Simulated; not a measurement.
## Run report: Sn$_{4}$O$_{11}$, geometry relaxation (part 3 of 3)

Sn$_{4}$O$_{11}$ (slab, 30 atoms in the cell); DFT PBE+D3(BJ), scalar-relativistic, plane waves, PAW, no spin polarisation; cutoff 420 eV, 3×2×1 k-mesh, Gaussian smearing of 0.05 eV. The structure derives from an entry of the Crystallography Open Database. The input holds or restrains some coordinates. It belongs to a series of runs on one base structure; here: 2 O3 a cell, flat, over a top Sn site.

### Output, continued
```
  k-point 1: bands = ["-29.1419", "-29.0207", "-23.6212", "-23.4631", "-23.2454", "-23.1690", "-23.0581", "-22.8885", "-22.8613", "-22.8575", "-22.8375", "-22.8193", "-22.7994", "-22.7519", "-22.6585", "-22.5784", "-22.4890", "-22.4669", "-22.4532", "-22.4460", "-22.3602", "-22.3382", "-22.3132", "-22.2626", "-22.2524", "-22.1587", "-22.1283", "-22.0996", "-21.9307", "-21.6863", "-21.6697", "-21.6043", "-21.5828", "-21.5796", "-21.5636", "-21.5352", "-21.4928", "-21.4787", "-21.4473", "-21.4356", "-21.4156", "-21.4016", "-21.3455", "-21.2734", "-20.3524", "-20.2671", "-20.0006", "-19.6043", "-19.5079", "-19.3650", "-18.8320", "-18.4025", "-18.3804", "-18.0133", "-18.0062", "-17.5480", "-17.3475", "-17.0772", "-16.5066", "-16.2940", "-15.2323", "-14.2351", "-10.7061", "-9.7746", "-9.6635", "-9.4729", "-9.4248", "-9.3799", "-9.1624", "-9.0946", "-8.9168", "-8.6646", "-8.6508", "-8.1897", "-7.6271", "-7.3171", "-7.1777", "-7.1706", "-7.0420", "-6.6928", "-5.6887", "-5.5987", "-5.5803", "-5.5741", "-5.4088", "-5.3949", "-5.3153", "-5.1263", "-4.7286", "-4.5822", "-4.3748", "-4.3379", "-4.2845", "-4.2367", "-4.0415", "-3.9709", "-3.8976", "-3.8326", "-3.7707", "-3.7003", "-3.5761", "-3.5451", "-3.3321", "-3.2402", "-3.1869", "-3.1211", "-2.9971", "-2.9311", "-2.9144", "-2.8513", "-2.7727", "-2.7295", "-2.3855", "-2.3391", "-2.2630", "-2.2225", "-2.0559", "-2.0383", "-1.9580", "-1.8229", "-1.8025", "-1.6049", "-1.4526", "-0.7857", "-0.3589", "0.7281", "0.7533", "2.2055", "2.2355", "2.6023", "3.5988", "4.0345", "4.0780", "4.2108", "4.3240", "4.5786", "4.9677", "5.0531", "5.0711", "5.1215", "5.1581", "5.2547", "5.3167", "5.5539", "5.8107", "6.0568", "6.1611", "6.4368", "6.5112", "6.9296", "7.1693", "7.3347"]
  k-point 2: bands = ["-29.1417", "-29.0208", "-23.4113", "-23.3883", "-23.1554", "-23.1030", "-23.0721", "-23.0400", "-22.9291", "-22.8285", "-22.8169", "-22.8163", "-22.8020", "-22.7728", "-22.7359", "-22.6859", "-22.5653", "-22.4574", "-22.4427", "-22.4348", "-22.3588", "-22.3367", "-22.3252", "-22.2680", "-22.2518", "-22.1921", "-22.1048", "-22.0106", "-21.9895", "-21.8644", "-21.8023", "-21.6706", "-21.6096", "-21.5769", "-21.5674", "-21.5607", "-21.5151", "-21.4781", "-21.4704", "-21.4446", "-21.4188", "-21.4152", "-21.3660", "-21.3491", "-20.3860", "-19.9330", "-19.5474", "-19.3944", "-19.3027", "-18.8081", "-18.7890", "-18.6747", "-18.6466", "-18.1745", "-18.1125", "-17.9131", "-17.2906", "-16.9505", "-16.7688", "-16.5329", "-15.2226", "-14.2400", "-10.6735", "-9.8052", "-9.5963", "-9.5717", "-9.4829", "-9.4693", "-9.4001", "-9.1432", "-9.0729", "-8.7898", "-8.4065", "-7.8331", "-7.7052", "-6.4610", "-6.4482", "-6.2459", "-6.0073", "-5.9354", "-5.7945", "-5.6341", "-5.5502", "-5.3817", "-5.3599", "-5.3486", "-5.1846", "-5.1714", "-4.9545", "-4.7936", "-4.7408", "-4.6900", "-4.6232", "-4.5927", "-4.5179", "-4.4269", "-4.2170", "-4.0926", "-4.0469", "-3.9534", "-3.8402", "-3.6497", "-3.5485", "-3.4231", "-3.3914", "-3.1885", "-3.1305", "-3.0492", "-2.9827", "-2.9732", "-2.9440", "-2.7416", "-2.6010", "-2.5076", "-2.3266", "-2.2402", "-2.1230", "-2.0020", "-1.8536", "-1.7269", "-1.5822", "-1.5662", "-1.4535", "-0.7637", "-0.2616", "0.4859", "0.9810", "2.1355", "2.8758", "3.0011", "3.1927", "3.4782", "3.8543", "4.6237", "4.8190", "4.9149", "4.9670", "5.2315", "5.2881", "5.4333", "5.5106", "5.7740", "5.9509", "6.0872", "6.2233", "6.3105", "6.5181", "6.5581", "6.7550", "6.8743", "7.0987", "7.2107"]
  k-point 3: bands = ["-29.1414", "-29.0211", "-23.4757", "-23.3476", "-23.1384", "-23.1203", "-23.0999", "-23.0704", "-22.9204", "-22.8284", "-22.8170", "-22.8162", "-22.8020", "-22.7728", "-22.7335", "-22.7309", "-22.5529", "-22.4535", "-22.4406", "-22.4323", "-22.3584", "-22.3332", "-22.3241", "-22.2518", "-22.2133", "-22.0974", "-22.0026", "-21.9923", "-21.9849", "-21.8060", "-21.7551", "-21.6712", "-21.6053", "-21.5772", "-21.5674", "-21.5598", "-21.5153", "-21.4781", "-21.4658", "-21.4448", "-21.4187", "-21.4149", "-21.3664", "-21.3491", "-20.1900", "-20.1278", "-20.0634", "-19.7660", "-19.3384", "-19.0883", "-18.9990", "-18.5994", "-18.2487", "-18.0617", "-17.8765", "-17.6647", "-17.1723", "-16.9085", "-16.7249", "-16.5140", "-15.2254", "-14.2401", "-10.6676", "-9.7975", "-9.6059", "-9.4744", "-9.4082", "-9.1682", "-9.1425", "-8.9684", "-8.9243", "-8.6834", "-8.2208", "-7.8868", "-7.5158", "-7.4309", "-7.3478", "-7.0742", "-6.5174", "-6.4865", "-6.2577", "-6.1792", "-5.9486", "-5.6753", "-5.6464", "-5.3479", "-5.1133", "-5.0426", "-4.9788", "-4.8969", "-4.5773", "-4.4585", "-4.1745", "-4.0708", "-3.9947", "-3.9529", "-3.8706", "-3.8465", "-3.8427", "-3.7289", "-3.6260", "-3.5527", "-3.4381", "-3.2611", "-3.1527", "-3.0866", "-3.0389", "-2.9761", "-2.9089", "-2.8466", "-2.8272", "-2.7731", "-2.6934", "-2.5489", "-2.3167", "-2.1846", "-2.1480", "-1.9787", "-1.9555", "-1.8542", "-1.7058", "-1.6505", "-1.4426", "-0.7710", "-0.0727", "0.4739", "1.1988", "2.2325", "2.8263", "2.9638", "3.7120", "3.7620", "3.9996", "4.6592", "4.8812", "5.1063", "5.1665", "5.2763", "5.4504", "5.5488", "5.6115", "5.7269", "5.8133", "6.0906", "6.2476", "6.3247", "6.3992", "6.5824", "6.6370", "6.6759", "6.7446", "6.8314"]
--- Relaxed structure (36 steps of the walk, 34 accepted, 0 SCFs on fresh bases) ---
  F+E_penalty+E_count = -60657.24435246 eV   max|allowed force component| = 3.239e-2 eV/Å
  atoms:
    - { symbol: O, position: [0.0, 0.0, 0.3331004227000001] }
    - { symbol: O, position: [0.5, 0.0, 0.3331004227000001] }
    - { symbol: Sn, position: [0.0, 0.5000000000000001, 0.38779856360000003] }
    - { symbol: Sn, position: [0.5, 0.5000000000000001, 0.38779856360000003] }
    - { symbol: Sn, position: [0.25, 0.0, 0.38779856360000003] }
    - { symbol: Sn, position: [0.75, 0.0, 0.38779856360000003] }
    - { symbol: O, position: [0.25, 0.3062105638, 0.38779856360000003] }
    - { symbol: O, position: [0.75, 0.3062105638, 0.38779856360000003] }
    - { symbol: O, position: [0.25, 0.6937894362000001, 0.38779856360000003] }
    - { symbol: O, position: [0.75, 0.6937894362000001, 0.38779856360000003] }
    - { symbol: O, position: [0.0, 0.0, 0.44249670450000006] }
    - { symbol: O, position: [0.5, 0.0, 0.44249670450000006] }
    - { symbol: O, position: [-0.0011145111867701244, 0.49370945333684735, 0.47345066859887786] }
    - { symbol: O, position: [0.5012206767305604, 0.4951569139273075, 0.47315872503325024] }
    - { symbol: Sn, position: [0.0004307303204121332, -0.0006536054982468814, 0.5259169520041124] }
    - { symbol: Sn, position: [0.4992603352346389, -0.0026937189644439135, 0.5277872189696007] }
    - { symbol: Sn, position: [0.2506320109573399, 0.49795602606152656, 0.5334491416095115] }
    - { symbol: Sn, position: [0.7497208970560222, 0.4986507094384096, 0.534550147332261] }
    - { symbol: O, position: [0.24809882736664648, 0.8087389140621187, 0.5291042071716937] }
    - { symbol: O, position: [0.753352709113718, 0.8111448161356029, 0.5334769425050973] }
    - { symbol: O, position: [0.24820267976409627, 0.18600854536638403, 0.5353242818992081] }
    - { symbol: O, position: [0.7507985473085818, 0.18574264085297013, 0.5363506658210531] }
    - { symbol: O, position: [0.0017492032214300407, 0.5073384170013119, 0.5844601990083012] }
    - { symbol: O, position: [0.4988456358827895, 0.5057120192527524, 0.5839609824601244] }
    - { symbol: O, position: [0.8939707854134915, 0.20408713834789066, 0.6583234806057715] }
    - { symbol: O, position: [1.0085144803545931, 0.3090312314105111, 0.6899762663284724] }
    - { symbol: O, position: [1.1990009326886206, 0.32467290813054545, 0.6770342687963877] }
    - { symbol: O, position: [1.508197278075218, 0.9605401975973035, 0.6247472484384273] }
    - { symbol: O, position: [1.3540644252351097, 0.9037182242735115, 0.6578142495228354] }
    - { symbol: O, position: [1.1702013590099978, 0.9117734656415888, 0.6399917579842156] }
```

### Trajectory as extended XYZ (Å, eV, eV/Å), 3 of the 36 frames kept, from step=1 to step=36
```
30
Lattice="6.4601 0.0000 0.0000 0.0000 6.7789 0.0000 0.0000 0.0000 24.0168" Properties=species:S:1:pos:R:3:forces:R:3 step=1 energy=-60655.06089
O     0.0000    0.0000    8.0000    0.0010  -0.0010   1.1899
O     3.2300    0.0000    8.0000   -0.0015   0.0008   1.1921
Sn    0.0000    3.3894    9.3137    0.0018  -0.0007   2.4225
Sn    3.2300    3.3894    9.3137   -0.0013   0.0011   2.4333
Sn    1.6150    0.0000    9.3137   -0.0107  -0.0069  -3.2041
Sn    4.8451    0.0000    9.3137    0.0090   0.0049  -3.2053
O     1.6150    2.0758    9.3137   -0.0019   1.1478  -0.7336
O     4.8451    2.0758    9.3137    0.0021   1.1494  -0.7379
O     1.6150    4.7031    9.3137   -0.0029  -1.1506  -0.7393
O     4.8451    4.7031    9.3137    0.0034  -1.1466  -0.7325
O     0.0000    0.0000   10.6273   -0.0056  -0.0022   1.0489
O     3.2300    0.0000   10.6273    0.0056  -0.0084   1.0458
O     0.0000    3.3894   11.3759   -0.0066  -0.0098   0.0952
O     3.2300    3.3894   11.3759    0.0089  -0.0078   0.0458
Sn    0.0000    0.0000   12.6340   -0.2845   0.4621  -0.2031
Sn    3.2300    0.0000   12.6340    0.0014   0.0328   0.3643
Sn    1.6150    3.3894   12.8625    0.2063  -0.1066  -0.3757
Sn    4.8451    3.3894   12.8625   -0.2129  -0.1461  -0.2139
O     1.6150    5.5190   12.9020    0.1081  -0.5990  -1.4863
O     4.8451    5.5190   12.9020   -0.2412  -0.1975  -0.4192
O     1.6150    1.2598   12.9020    0.0373   0.2296  -0.5288
O     4.8451    1.2598   12.9020   -0.0355   0.0412  -0.1050
O     0.0000    3.3894   14.0451    0.1053  -0.4019  -1.3632
O     3.2300    3.3894   14.0451   -0.0715   0.0292  -0.1063
O     4.8451    3.3894   16.2951    1.9296  -0.0361   0.1382
O     6.1846    3.6249   16.2951   -1.9597   0.1964   1.1765
O     6.9775    2.6787   16.2951   -0.0110  -0.7770   0.4147
O     8.0751    6.7789   15.0451   -1.3960  -0.6629   0.8574
O     7.3203    5.6476   15.0451    2.8905   0.2369   1.7439
O     6.0884    5.7276   15.0451   -1.0689   1.7305  -0.0156
30
Lattice="6.4601 0.0000 0.0000 0.0000 6.7789 0.0000 0.0000 0.0000 24.0168" Properties=species:S:1:pos:R:3:forces:R:3 step=19 energy=-60657.22074
O     0.0000    0.0000    8.0000    0.0097  -0.0115   0.9886
O     3.2300    0.0000    8.0000   -0.0086  -0.0122   0.9956
Sn    0.0000    3.3894    9.3137   -0.0425  -0.0682   2.3763
Sn    3.2300    3.3894    9.3137    0.0397  -0.0675   2.3139
Sn    1.6150    0.0000    9.3137   -0.0031   0.0038  -2.6292
Sn    4.8451    0.0000    9.3137    0.0043   0.0388  -2.6668
O     1.6150    2.0758    9.3137   -0.0177   1.1847  -0.8139
O     4.8451    2.0758    9.3137    0.0150   1.1676  -0.8604
O     1.6150    4.7031    9.3137   -0.0106  -1.2068  -0.7563
O     4.8451    4.7031    9.3137    0.0067  -1.1691  -0.7673
O     0.0000    0.0000   10.6273   -0.1614   0.0667   0.8511
O     3.2300    0.0000   10.6273    0.1429   0.0933   0.9120
O    -0.0154    3.3433   11.3694   -0.0021   0.0002  -0.0113
O     3.2417    3.3371   11.3612    0.0016   0.0059  -0.0176
Sn    0.0025   -0.0259   12.6518   -0.0008   0.0006   0.0097
Sn    3.2202   -0.0094   12.6569   -0.0212  -0.0026   0.0313
Sn    1.6183    3.3766   12.7975   -0.0110   0.0085  -0.0004
Sn    4.8359    3.3774   12.8340    0.0159   0.0107   0.0237
O     1.6187    5.4738   12.6380   -0.0108   0.0043   0.0151
O     4.8395    5.4994   12.8261    0.0071  -0.0112   0.0085
O     1.5991    1.2657   12.8366    0.0020  -0.0130   0.0049
O     4.8477    1.2530   12.9142    0.0009   0.0109  -0.0107
O     0.0100    3.4799   14.0239   -0.0072   0.0006   0.0034
O     3.2152    3.4221   14.0244   -0.0038  -0.0035   0.0131
O     5.4495    1.6302   15.9588    0.0577   0.0863   0.1198
O     6.2273    2.3597   16.6700    0.1098  -0.1477  -0.2277
O     7.4586    2.3928   16.3356   -0.1502   0.0306   0.0911
O     9.2697    6.4707   15.0539    0.0280   0.0086  -0.0417
O     8.1655    6.1796   15.6851   -0.2065   0.0005  -0.0212
O     7.0061    6.2901   15.1022    0.2141  -0.0109   0.0707
30
Lattice="6.4601 0.0000 0.0000 0.0000 6.7789 0.0000 0.0000 0.0000 24.0168" Properties=species:S:1:pos:R:3:forces:R:3 step=36 energy=-60657.24435
O     0.0000    0.0000    8.0000    0.0053  -0.0081   1.0170
O     3.2300    0.0000    8.0000   -0.0053  -0.0058   1.0037
Sn    0.0000    3.3894    9.3137   -0.0266  -0.0524   2.3946
Sn    3.2300    3.3894    9.3137    0.0262  -0.0500   2.3656
Sn    1.6150    0.0000    9.3137    0.0440   0.0024  -2.6931
Sn    4.8451    0.0000    9.3137   -0.0447   0.0266  -2.7092
O     1.6150    2.0758    9.3137   -0.0153   1.1742  -0.8096
O     4.8451    2.0758    9.3137    0.0161   1.1658  -0.8386
O     1.6150    4.7031    9.3137   -0.0226  -1.1911  -0.7628
O     4.8451    4.7031    9.3137    0.0222  -1.1693  -0.7692
O     0.0000    0.0000   10.6273   -0.0740   0.0653   0.6557
O     3.2300    0.0000   10.6273    0.0743   0.0469   1.1468
O    -0.0072    3.3468   11.3708   -0.0009   0.0010   0.0055
O     3.2379    3.3566   11.3637   -0.0002  -0.0005  -0.0017
Sn    0.0028   -0.0044   12.6308    0.0031  -0.0018   0.0030
Sn    3.2253   -0.0183   12.6758   -0.0045   0.0008   0.0003
Sn    1.6191    3.3756   12.8117   -0.0005   0.0014  -0.0018
Sn    4.8433    3.3803   12.8382    0.0010   0.0006  -0.0017
O     1.6027    5.4823   12.7074   -0.0009  -0.0014  -0.0047
O     4.8667    5.4986   12.8124    0.0036  -0.0005   0.0015
O     1.6034    1.2609   12.8568   -0.0007  -0.0007  -0.0003
O     4.8502    1.2591   12.8814    0.0004  -0.0006  -0.0012
O     0.0113    3.4392   14.0369   -0.0016   0.0010  -0.0081
O     3.2226    3.4282   14.0249    0.0014  -0.0002   0.0029
O     5.7751    1.3835   15.8108    0.0006   0.0009  -0.0004
O     6.5151    2.0949   16.5710    0.0324  -0.0006  -0.0075
O     7.7457    2.2009   16.2602   -0.0319  -0.0037   0.0088
O     9.7431    6.5114   15.0044    0.0032   0.0050  -0.0014
O     8.7474    6.1262   15.7986   -0.0183  -0.0059  -0.0038
O     7.5596    6.1808   15.3705    0.0141   0.0009   0.0094
```

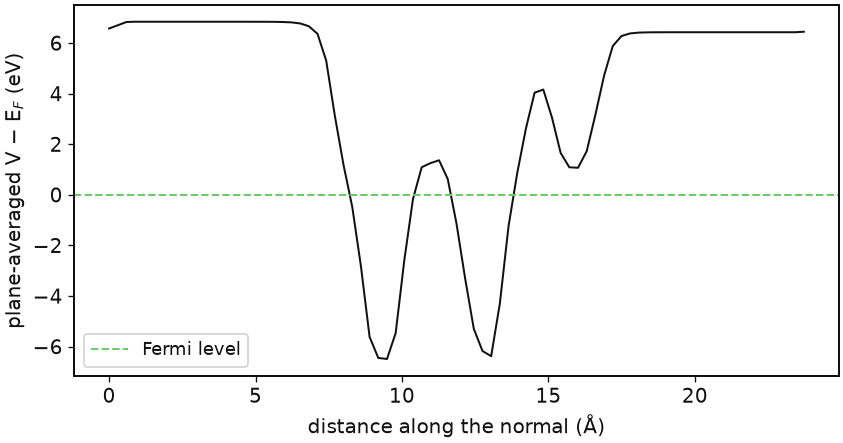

Plane average of the electrostatic potential energy of an electron across the cell, from the Fermi level. The vacuum level lies 6.43 eV above the Fermi level on the upper side and 6.84 eV on the lower.

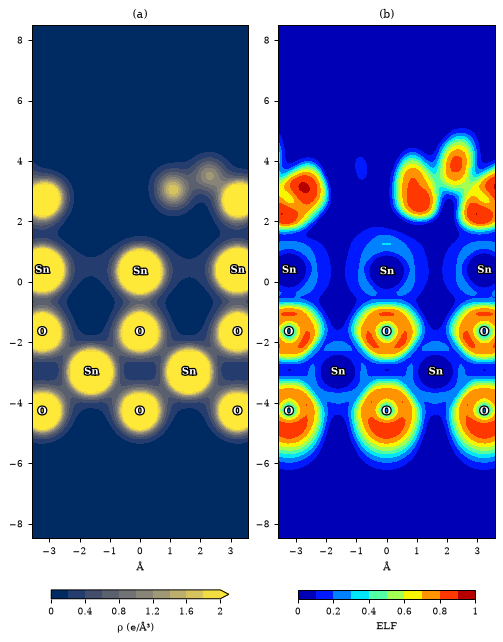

(a) valence pseudo-density; (b) ELF on the (010) plane of the calculation cell, a cut from vacuum to vacuum. The section cuts through O and Sn sites. Sn–O (2.00 Å): the density is about 0.75 e/Å³ at the midpoint; the ELF is about 0.25 at the midpoint. Sn–O (2.05 Å): ρ at the midpoint is about 0.68 e/Å³; the ELF is about 0.25 at the midpoint. Sn–O (2.08 Å): ρ at the midpoint is about 0.67 e/Å³; the ELF is about 0.30 at the midpoint. The density dies away to nearly zero in the vacuum. The fields are those of the smooth PAW valence density.

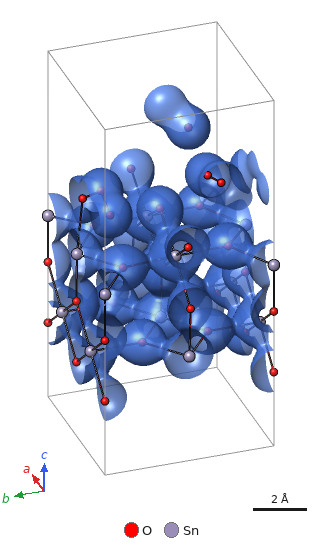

Isosurface of the valence pseudo-density at 0.5 e/Å³ (blue), seen at an oblique angle. Sticks mark near contacts. At this value the density is joined into sheets; it holds about 80 % of the electrons treated as valence (semicore included). On the grid the lowest density along these lines, outside the cores, is 3.2 e/Å³ (O–O, 1.26 Å), 0.75 e/Å³ (Sn–O, 2.00 Å), 2.6 e/Å³ (O–O, 1.33 Å) and 0.68 e/Å³ (Sn–O, 2.05 Å).

### Key numbers

- outcome: converged under the restraints of the input
- electrons treated: 244
- free energy: −60657.2444 eV
- vacuum level above the Fermi level, top face: 6.43 eV
- vacuum level above the Fermi level, bottom face: 6.84 eV
- Fermi energy: −1.516 eV
- gap on the k-point mesh: 0.09 eV
- final volume: 1051.75 Å³
- vacuum level above the Fermi level (upper face): 6.43 eV
- largest force (length of the vector) at the end, held atoms and coordinates included: 2.710 eV/Å
- wall time: 17 min (CPU time 51 min)
- peak memory: 2.7 GiB

### Remarks

Notes on the run: the exchange-correlation potential is rough where the density is thin.

Hardware: 4 threads of Intel Xeon Platinum 8488C (Sapphire Rapids). The host was shared, and the program was a development build.
